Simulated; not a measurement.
# Heat capacity of CsBr from its phonons

CsBr, cubic, space group Pm3̄m (No. 221); a = 4.139 Å. The phonons behind the curve were computed with LDA from displaced atoms in supercells that cover a 6 × 6 × 6 mesh of wavevectors (a plane-wave cutoff of 420 eV and 6 × 6 × 6 k-points for the unit cell), at the computed lattice constants.

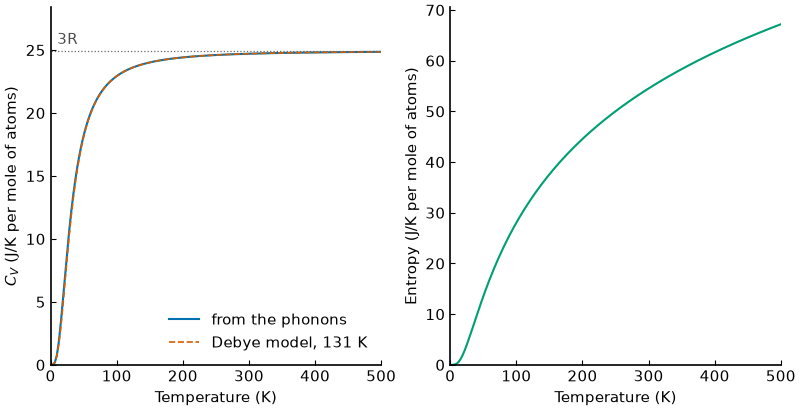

At 300 K the heat capacity is 24.7 J/K per mole of atoms, 99 % of the classical 3R = 24.9. It passes half of the classical value at 32 K. The highest phonon frequency is 118 cm⁻¹, which corresponds to 170 K: far below that temperature the stiffest modes are hardly excited. The dashed line is a Debye model with 131 K, taken from the second moment of the spectrum. It departs most near 22 K, where it is 0.5 J/K lower than the sum over the computed modes. The vibrational entropy at 300 K is 54.5 J/K per mole of atoms. The calculation is harmonic and at constant volume, so a measured heat capacity at constant pressure lies somewhat higher at high temperature.

Cost of the run (finite-displacement phonons and thermal conductivity, LDA, CsBr, 2 atoms in the unit cell, k-mesh 6×6×6, cutoff 420 eV, q-mesh 6×6×6, third-order supercell 3×3×3, dense mesh 15×15×15): 35 min of wall time on 8 threads of Intel Xeon at 2.70GHz, shared host.
